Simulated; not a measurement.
Run report: C2H2BSi (charge +1), single-point calculation

System: C2H2BSi, charge +1.
Method: RKS wB97M-V/def2-TZVPP.

The geometry comes from this level: PBE0-D4/def2-TZVP.

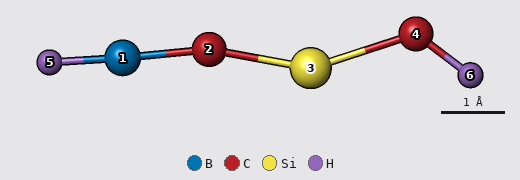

Figure 1. The structure as given in the input (ball-and-stick view, seen at a tilt; atoms are numbered from 1 in the order of the input). Bond lengths as drawn: B–C 1.39 Å, B–H 1.17 Å, C–H 1.10 Å and C–Si 1.65 to 1.77 Å.

Results in brief

| quantity | value |
| --- | --- |
| outcome | converged |
| total energy | −10644.1884 eV |
| SCF solution under orbital rotations | stable |
| hardware | 2 threads of Arm Neoverse V1, 23 GiB of memory available, shared host |
| wall time | 21 s (CPU time 41 s) |
| peak memory | 0.46 GiB |

Input
```yaml
crystal:
  periodic: [false, false, false]
  atoms:
    - {symbol: B, position_ang: [1.699576, 0.136822, -1.460027]}
    - {symbol: C, position_ang: [0.634800, 0.185871, -0.568109]}
    - {symbol: Si, position_ang: [-0.555613, -0.209993, 0.504865]}
    - {symbol: C, position_ang: [-1.899038, 0.230337, 1.566964]}
    - {symbol: H, position_ang: [2.594185, 0.136192, -2.216226]}
    - {symbol: H, position_ang: [-2.473909, -0.479230, 2.172534]}
basis:
  gaussian: {orbitals: def2-TZVPP}
total_charge: 1
hamiltonian: {xc: {name: wB97M-V}}
```

Command:
```bash
dft run in.yaml --threads 2 --pin off --events-out ev --progress --plain --max-ram 4352MiB
```

Output
```
Functional definition: wB97M-V
  name "wB97M-V"
  cite "Mardirossian & Head-Gordon, J. Chem. Phys. 144, 214110 (2016) doi:10.1063/1.4952647"
  cite "Becke, J. Chem. Phys. 107, 8554 (1997) doi:10.1063/1.475007"
  cite "Vydrov & Van Voorhis, J. Chem. Phys. 133, 244103 (2010) doi:10.1063/1.3521275"
  # Of w^i u^j: cxij and so on, Table III.
  parameter omega = 0.3/bohr
  parameter cx = 0.15
  parameter cx01 = 1.007
  parameter cx10 = 0.259
  parameter css00 = 0.443
  parameter css04 = -1.437
  parameter css10 = -4.535
  parameter css20 = -3.390
  parameter css43 = 4.278
  parameter cos00 = 1.000
  parameter cos10 = 1.358
  parameter cos20 = 2.924
  parameter cos21 = -8.812
  parameter cos60 = -1.390
  parameter cos61 = 9.142
  parameter b = 6.0
  parameter c = 0.01
  gx(w, u) = 1 - cx + cx01*u + cx10*w
  gss(w, u) = css00 + css04*u^4 + css10*w + css20*w^2 + css43*w^4*u^3
  gos(w, u) = cos00 + cos10*w + (cos20 + cos21*u)*w^2 + (cos60 + cos61*u)*w^6
  exchange = spin_sum(e_x_unif_sr(omega)*gx(b97_w, b97_u_x)) + cx*exact_x_sr(omega) + exact_x_lr(omega)
  correlation = spin_sum(e_c_pw_mod_same_spin*gss(b97_w, b97_u_same))
      + integral(e_c_pw_mod_opposite_spin*gos(b97_w_opposite, b97_u_opposite)) + vv10(b, c)
938 factors; their error is unknown
218 factors; integrals over basis functions are off by at most 1.7e-5 eV
mean field evaluation 1: about -10632.1627 eV, gradient 7.1e1 eV
mean field evaluation 2: about -10609.1359 eV, gradient 1.0e2 eV
mean field evaluation 4: about -10644.0237 eV, gradient 7.0e0 eV
mean field evaluation 8: about -10644.1870 eV, gradient 2.0e-1 eV
mean field evaluation 16: about -10644.1884 eV, gradient 3.2e-3 eV
mean field evaluation 32: about -10643.1650 eV, gradient 9.3e0 eV
mean field -10644.18839569 eV, -391.1667086515 hartree, gradient 6.2e-5 eV, S^2 0.000000; 2 other end points of the search recorded, 0 dependent functions left out
reference -10644.18844510 eV, -391.1667104674 hartree; 16, 16 occupied and 147, 147 virtual orbitals, 938 factors
Total energy: -10644.18844510 eV, -391.1667104674 hartree
```
